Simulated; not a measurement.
**Single-point calculation of Al6Cu5**

The run: single-point calculation of Al6Cu5 (slab, 11 atoms in the cell). Method and program: DFT, PBE, dispersion d3bj, plane waves, PAW, no spin polarisation.

The structure derives from an entry of the Crystallography Open Database. Figures and captions count atoms from 1; the log counts them from 0 in places.

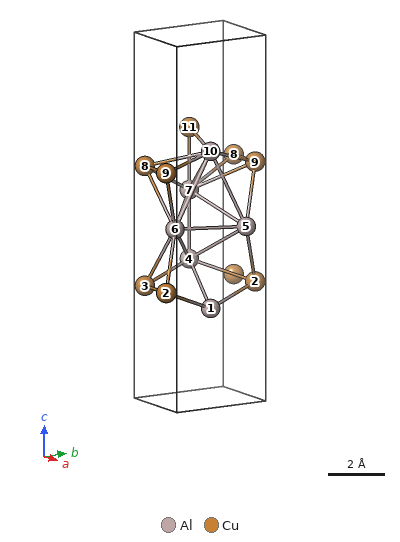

Fig. 1: The structure (ball-and-stick view of the cell of the calculation, with the vacuum cut short, seen slightly off an axis; atoms are numbered from 1 in the order of the input).

## Key numbers

```tsv
quantity	value
outcome	converged
electrons treated	113
free energy	−36353.0331 eV
Fermi energy	0.881 eV
gap on the k-point mesh	none (metallic)
largest force (length of the vector)	0.780 eV/Å
hardware	1 thread of Intel Xeon @ 2.50GHz (Skylake/Cascade Lake), 189 GiB of memory available, shared host
wall time	1.7 min
peak memory	0.87 GiB
```

## Remarks

Settings chosen away from the usual ones: basis.ecutwfc set to 450 eV (from 420).

## The input
```yaml
crystal:
  lattice:
    - [4.8103827286, 0.0, 0.0]
    - [-2.4051913643, 4.2174816835, 0.0]
    - [0.0, 0.0, 24.7660592156]
  atoms:
    - { symbol: Al, position: [0.75, 0.5, 0.3432116481] }
    - { symbol: Cu, position: [0.75, 0.0, 0.3744757567] }
    - { symbol: Cu, position: [0.25, 0.0, 0.3744757567] }
    - { symbol: Al, position: [0.25, 0.5, 0.4057398654] }
    - { symbol: Al, position: [0.9114995859, 0.8229991719, 0.4619330252] }
    - { symbol: Al, position: [0.5881500173, 0.1763000347, 0.4619561717] }
    - { symbol: Al, position: [0.2496072413, 0.4992144826, 0.5073660812] }
    - { symbol: Cu, position: [0.2500617765, 0.0001914129, 0.5509819374] }
    - { symbol: Cu, position: [0.7501296365, 0.0001914129, 0.5509819374] }
    - { symbol: Al, position: [0.7500347816, 0.5000695633, 0.5745412237] }
    - { symbol: Cu, position: [1.2502671996, 0.5005343992, 0.5995690289] }
basis:
  ecutwfc: "450 eV"
kpoints:
  mp_grid: { grid: [7, 7, 1] }
hamiltonian:
  xc: pbe
  dispersion: d3bj
scf:
  occupations: { method: gaussian, width: 0.1 }
output:
  forces: true
  eigenvalues: true
efield:
  axis: 3
  dipole_correction: true
  ramp_width: 0.04
```

Run as:
```bash
dft run input.yaml --threads 1 --pin off --max-ram 2560MiB --backend cpu --events-out ev --progress --plain --runs-dir out
```

## Output
```
Engine: dft, x86_64-unknown-linux-gnu
Pseudopotentials: kind: paw
Pseudopotential: Al, paw, valence charge 3, recommended cutoff 420 eV (normal), Al.paw
Pseudopotential: Cu, paw, valence charge 19, recommended cutoff 420 eV (normal), Cu.paw
Functional definition: PBE
  parameter kappa = 0.804
  parameter beta = 0.06672455060314922
  exchange = pbe_x(kappa = kappa, mu = beta*pi^2/3)
  correlation = pbe_c(beta = beta)
Crystal: 11 atoms, lattice volume = 502.446 Å³
Basis set: ecut = 450 eV, 10955 PW (Γ), exchange–correlation on 72×72×360 points (8 copies of the dense FFT grid, shifted against one another)
Bands: 68, of which v1, the nominal top of the filled ones, is band 57 counted from 1 (56 counted from 0)
Symmetry: 2 space group operations
Space group: Cm (ITA 8), of the structure as read, at distance tolerance 7.9e-5 Å
k-points: 16 of 49 (time reversal used)
Non-local potential: Al, projectors of the file, l = 0: 2, l = 1: 2, l = 2: 1
Non-local potential: Cu, projectors of the file, l = 0: 3, l = 1: 2, l = 2: 3, l = 3: 1
PAW form: soft (Blöchl's): semilocal exchange-correlation on the pseudo side does not see the compensation charge
PAW one-centre angular grid: Al, 110 points (default); XC on 64 Gauss nodes
PAW one-centre angular grid: Cu, 590 points (default); XC on 64 Gauss nodes
Initial density: superposition of atomic densities (neutral atoms: chi_scale 0, normalization atom), corrected by the library's trained network
Initial wavefunctions: pseudopotential atomic-orbital guess
Functional: x = pbe(κ = 0.804, μ = 0.2195149727645171), c = pbe(β = 0.06672455060314922)
SCF iter   1: F=—  HF=-36353.022523 eV  |F-HF|=—  |Δ(HF+E_count)|=         —  Δρ=3.10e-3  dr2=7.52e-2  ethr=1.77e-3  p=-0.024 e·Å  D=-8.60e-3 V/Å  ΔV_dip=0.21 eV  dr2_dipole=2.03e-2  V_vac-E_F(+/−)=4.12/3.91 eV  ⟨swp⟩=9.4  Hψ=4962  notcnv=0
efield: sawtooth ramp at fractional position 0.9514 (placed from the atoms, in the widest stretch of the axis that holds none; the zero of the levels goes with the place), width 0.0400; the density the first Hamiltonian is built on has a dipole p = -0.024 e·Å; the dipole correction subtracts the counter field D = -8.60e-3 V/Å, which shifts the + side's vacuum level by +0.21 eV against the − side's; the planar-averaged density in the ramp window peaks in size at 3.4e-6 e/Å³
preconditioner: auto → LDOS  [insulator: Δε(μ)=0.145 eV  Ē_g=6.462 eV  σ=0.100 eV  W_gap=0.65  n_scr=82 (ndim 8)  ℏωp=14.2 eV  f_vac=0.624  D(μ)=2.64/eV (n_scr^D=6)  ε∞_Penn≈5.8  β→1.0]
SCF iter   2: F=—  HF=-36353.073891 eV  |F-HF|=—  |Δ(HF+E_count)|=   5.14e-2  Δρ=8.67e-3  dr2=2.38e-1  ethr=6.66e-5  p=0.010 e·Å  D=3.57e-3 V/Å  ΔV_dip=-0.09 eV  dr2_dipole=2.53e-3  V_vac-E_F(+/−)=3.89/3.98 eV  ⟨swp⟩=2.3  Hψ=2420  notcnv=0  defer=68
SCF iter   3: F=—  HF=-36353.043921 eV  |F-HF|=—  |Δ(HF+E_count)|=   3.00e-2  Δρ=4.07e-3  dr2=6.14e-2  ethr=6.66e-5  p=0.007 e·Å  D=2.61e-3 V/Å  ΔV_dip=-0.06 eV  dr2_dipole=2.85e-3  V_vac-E_F(+/−)=3.94/4.00 eV  ⟨swp⟩=2.0  Hψ=2040  notcnv=0  defer=68
SCF iter   4: F=—  HF=-36353.033398 eV  |F-HF|=—  |Δ(HF+E_count)|=   1.05e-2  Δρ=6.50e-4  dr2=1.56e-3  ethr=5.43e-5  p=0.004 e·Å  D=1.46e-3 V/Å  ΔV_dip=-0.04 eV  dr2_dipole=5.82e-6  V_vac-E_F(+/−)=3.94/3.98 eV  ⟨swp⟩=2.0  Hψ=1683  notcnv=0  defer=46
SCF iter   5: F=—  HF=-36353.033203 eV  |F-HF|=—  |Δ(HF+E_count)|=   1.95e-4  Δρ=5.78e-4  dr2=1.17e-3  ethr=1.38e-6  p=0.005 e·Å  D=1.71e-3 V/Å  ΔV_dip=-0.04 eV  dr2_dipole=2.37e-5  V_vac-E_F(+/−)=3.93/3.97 eV  ⟨swp⟩=2.8  Hψ=2038  notcnv=0  defer=43
SCF iter   6: F=—  HF=-36353.033035 eV  |F-HF|=—  |Δ(HF+E_count)|=   1.68e-4  Δρ=4.13e-5  dr2=7.96e-6  ethr=1.04e-6  p=0.005 e·Å  D=1.95e-3 V/Å  ΔV_dip=-0.05 eV  dr2_dipole=4.43e-7  V_vac-E_F(+/−)=3.93/3.97 eV  ⟨swp⟩=2.0  Hψ=1461  notcnv=0  defer=43
SCF iter   7: F=—  HF=-36353.033050 eV  |F-HF|=—  |Δ(HF+E_count)|=   1.47e-5  Δρ=4.84e-5  dr2=8.61e-6  ethr=7.05e-9  p=0.006 e·Å  D=2.05e-3 V/Å  ΔV_dip=-0.05 eV  dr2_dipole=3.08e-7  V_vac-E_F(+/−)=3.92/3.97 eV  ⟨swp⟩=2.9  Hψ=2338  notcnv=0  defer=43
SCF iter   8: F=—  HF=-36353.033051 eV  |F-HF|=—  |Δ(HF+E_count)|=   8.20e-7  Δρ=1.97e-5  dr2=1.49e-6  ethr=7.05e-9  p=0.006 e·Å  D=2.11e-3 V/Å  ΔV_dip=-0.05 eV  dr2_dipole=2.86e-8  V_vac-E_F(+/−)=3.92/3.98 eV  ⟨swp⟩=2.0  Hψ=1473  notcnv=0  defer=43
SCF iter   9: F=—  HF=-36353.033051 eV  |F-HF|=—  |Δ(HF+E_count)|=   7.52e-8  Δρ=6.31e-6  dr2=1.62e-7  ethr=1.32e-9  p=0.006 e·Å  D=2.13e-3 V/Å  ΔV_dip=-0.05 eV  dr2_dipole=1.09e-8  V_vac-E_F(+/−)=3.92/3.98 eV  ⟨swp⟩=2.0  Hψ=1520  notcnv=0  defer=43
SCF iter  10: F=-36353.033051 eV  HF=-36353.033051 eV  |F-HF|=7.97e-8  |Δ(HF+E_count)|=   3.37e-7  Δρ=3.02e-6  dr2=3.64e-8  ethr=8.85e-11  p=0.006 e·Å  D=2.15e-3 V/Å  ΔV_dip=-0.05 eV  dr2_dipole=1.17e-9  V_vac-E_F(+/−)=3.92/3.98 eV  ⟨swp⟩=23.2  Hψ=5530  notcnv=0
SCF 1 converged in 10 iterations: F = -36353.033051 eV  dr2 = 3.64e-8
  greatest PAW one-centre occupation: 1.000 electrons in one spin orbital (limit 2), on the Cu atom at site 10 (counted from 0), in its partial waves of l = 0
```

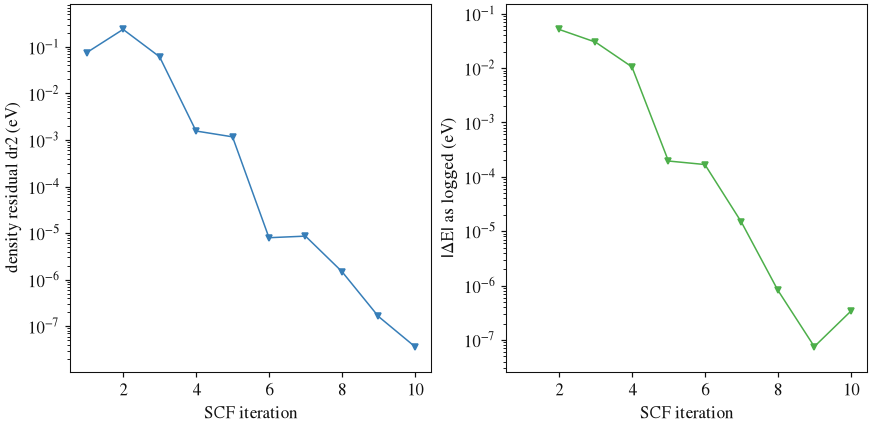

Fig. 2: Convergence of the self-consistent field: density residual dr2 and size of the energy change against the SCF iteration. The residual comes down, with one marked jump up, by a factor of about 3, at step 2.

```
SCF converged after 10 iterations
Free energy (F): -36353.033051 eV
Harris-Foulkes:  -36353.033051 eV  (|F-HF|=7.97e-8)
Internal energy: -36353.020035 eV  (E = F + TS)
E sigma→0 (E₀):  -36353.026543 eV
Entropy (-TS):   -0.013016 eV (-1.183 meV/atom)
Fermi energy:    0.881078 eV
Dipole field:    D = 0.002175 V/Å  (p = 0.006039 e·Å, saw-weighted, corrected)
Work function:   Φ+ = 3.9215 eV   Φ− = 3.9754 eV
Levels:          The Fermi level and band energies are counted from a zero that moves with the ramp; work functions are not
--- Per-component energies (eV) ---
  E_band       = -3432.389843
  E_kinetic    = 1634.566378
  E_local      = -136727.887821  (includes V_loc(G=0)·N_el)
  E_nonlocal   = 2001.285907
  E_hartree    = 66338.574749
  E_xc         = -684.944797
  E_vxc        = -749.685534  (∫ρ·V_xc dr)
  E_paw        = -11110.834569  (= ΣΔE_a)
  E_vpaw       = -2267.690503  (= ΣTr[D̂ρ^β])
  E_aug_tail   = 0.000727  (compensation charges beyond the density's cutoff)
  E_efield     = 0.000007  (sawtooth field / dipole correction)
  E_vefield    = -0.083819  (∫n·V_field dr)
  E_ewald      = 42199.561867
  E_disp       = -3.342483  (pairwise vdW)
  E_smearing   = -0.013016  (= −TS)
  E_closure    = -0.000000  (closes the sum)
  Σ components = -36353.033051   (vs F -36353.033051, Δ=0.00e0)
--- Forces (eV/Å), atoms counted from 1 ---
  atom   1  Al     0.00000000    -0.00011817     0.76001204
  atom   2  Cu     0.00017602    -0.00051621     0.00831888
  atom   3  Cu    -0.00017602    -0.00051621     0.00831888
  atom   4  Al     0.00000000     0.00049993    -0.77964601
  atom   5  Al     0.00000000     0.00078650     0.00237938
  atom   6  Al     0.00000000     0.00089624    -0.00063233
  atom   7  Al     0.00000000     0.01091789    -0.00582480
  atom   8  Cu     0.00411082    -0.00794323     0.00028144
  atom   9  Cu    -0.00411082    -0.00794323     0.00028144
  atom  10  Al     0.00000000     0.00224004    -0.00003272
  atom  11  Cu     0.00000000     0.00169670     0.00652576
  max |Σ_I F_I| component: 1.80e-5 eV/Å
--- Band table (eV; the first three rows and the last of 16) ---
  k-point 0: bands = ["-112.5247", "-112.5140", "-112.4932", "-112.4826", "-112.0659", "-69.9725", "-69.9447", "-69.9217", "-69.9075", "-69.8921", "-69.8902", "-69.8427", "-69.8325", "-69.7986", "-69.7972", "-69.7870", "-69.7835", "-69.5213", "-69.5175", "-69.3053", "-9.7033", "-8.0439", "-5.8208", "-4.3718", "-4.0683", "-4.0031", "-3.8735", "-3.7334", "-3.4498", "-3.2760", "-3.2704", "-3.0120", "-2.9995", "-2.9695", "-2.9621", "-2.8104", "-2.7599", "-2.5962", "-2.5577", "-2.5538", "-2.5045", "-2.2935", "-2.1857", "-2.0497", "-1.9836", "-1.9293", "-1.8955", "-1.8606", "-1.6948", "-1.2042", "-1.1968", "-0.6243", "-0.6172", "-0.4154", "-0.2301", "-0.2097", "0.0502", "0.6462", "1.0128", "2.1832", "2.4614", "2.6426", "3.1372", "3.1574", "3.2578", "4.1921", "4.2782", "4.4341"]
  k-point 1: bands = ["-112.5247", "-112.5140", "-112.4932", "-112.4826", "-112.0659", "-69.9725", "-69.9447", "-69.9217", "-69.9075", "-69.8921", "-69.8902", "-69.8427", "-69.8325", "-69.7986", "-69.7972", "-69.7870", "-69.7835", "-69.5213", "-69.5174", "-69.3054", "-9.5334", "-7.8731", "-5.6911", "-4.4341", "-4.2847", "-4.0186", "-3.9766", "-3.7604", "-3.6400", "-3.5147", "-3.4727", "-3.2282", "-2.9957", "-2.9690", "-2.8465", "-2.7562", "-2.7366", "-2.6989", "-2.6015", "-2.4987", "-2.4831", "-2.3265", "-2.2020", "-2.0792", "-2.0714", "-1.9856", "-1.8944", "-1.8586", "-1.7643", "-1.7606", "-1.3383", "-1.0800", "-0.9766", "-0.0292", "0.0140", "0.3383", "0.3666", "0.5588", "1.2792", "2.1704", "2.4322", "2.9406", "3.1588", "3.4150", "3.5612", "4.1524", "4.5084", "4.7401"]
  k-point 2: bands = ["-112.5247", "-112.5140", "-112.4932", "-112.4826", "-112.0659", "-69.9725", "-69.9447", "-69.9218", "-69.9075", "-69.8921", "-69.8902", "-69.8427", "-69.8326", "-69.7986", "-69.7972", "-69.7870", "-69.7835", "-69.5214", "-69.5173", "-69.3054", "-9.0282", "-7.3724", "-5.7548", "-5.2099", "-4.4257", "-4.2112", "-3.9946", "-3.9667", "-3.8073", "-3.7457", "-3.5397", "-3.3806", "-3.2933", "-3.0971", "-2.9901", "-2.8454", "-2.8120", "-2.7701", "-2.6739", "-2.5551", "-2.4082", "-2.3236", "-2.2273", "-2.2161", "-2.1071", "-1.9892", "-1.8963", "-1.8576", "-1.8304", "-1.8106", "-1.7376", "-1.1286", "-0.9189", "-0.7058", "-0.3382", "0.2611", "1.0237", "1.0373", "1.6907", "2.2990", "2.5022", "3.2009", "3.8149", "3.9512", "4.4245", "4.7811", "4.8290", "5.2138"]
  k-point 15: bands = ["-112.5205", "-112.5182", "-112.4891", "-112.4867", "-112.0659", "-69.9583", "-69.9526", "-69.9149", "-69.9120", "-69.8592", "-69.8502", "-69.8388", "-69.8380", "-69.8364", "-69.8261", "-69.7932", "-69.7910", "-69.5214", "-69.5174", "-69.3054", "-8.5026", "-6.8466", "-6.3067", "-5.3091", "-5.0100", "-4.6925", "-3.6774", "-3.4787", "-3.3602", "-3.2988", "-3.1800", "-3.1717", "-3.0825", "-3.0247", "-3.0019", "-2.9477", "-2.8815", "-2.8228", "-2.7802", "-2.7490", "-2.7052", "-2.6729", "-2.5495", "-2.5339", "-2.4945", "-2.4545", "-2.2452", "-2.1486", "-2.1133", "-1.9906", "-1.7975", "-1.5214", "-0.9944", "-0.6814", "-0.4259", "0.3898", "1.1490", "1.3339", "1.6211", "2.3053", "2.9768", "3.5573", "3.7955", "4.1279", "4.8755", "5.0231", "5.6304", "5.7336"]
```

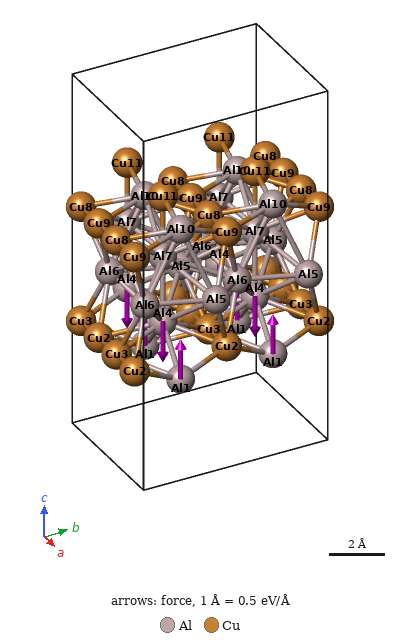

Fig. 3: Forces on the atoms as pink arrows (ball-and-stick view of the 2 × 2 repeat of the cell, with the vacuum cut short, seen slightly off an axis; atoms are numbered from 1 in the order of the input); the smallest are left out. The largest act on Al4 (0.78 eV/Å); Al1 (0.76 eV/Å). The geometry is not a stationary point of this energy.

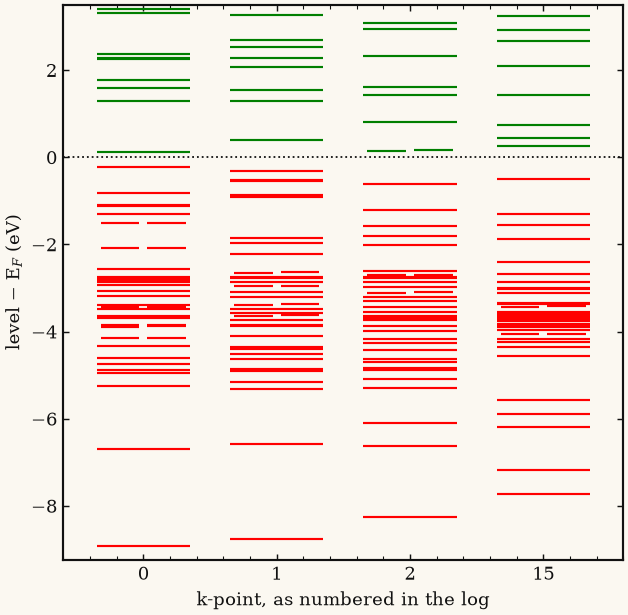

Fig. 4: Kohn–Sham levels near the Fermi level (dotted) at the few k-points that the log prints; levels within 0.02 eV of each other stand side by side. The system is metallic on the full mesh.
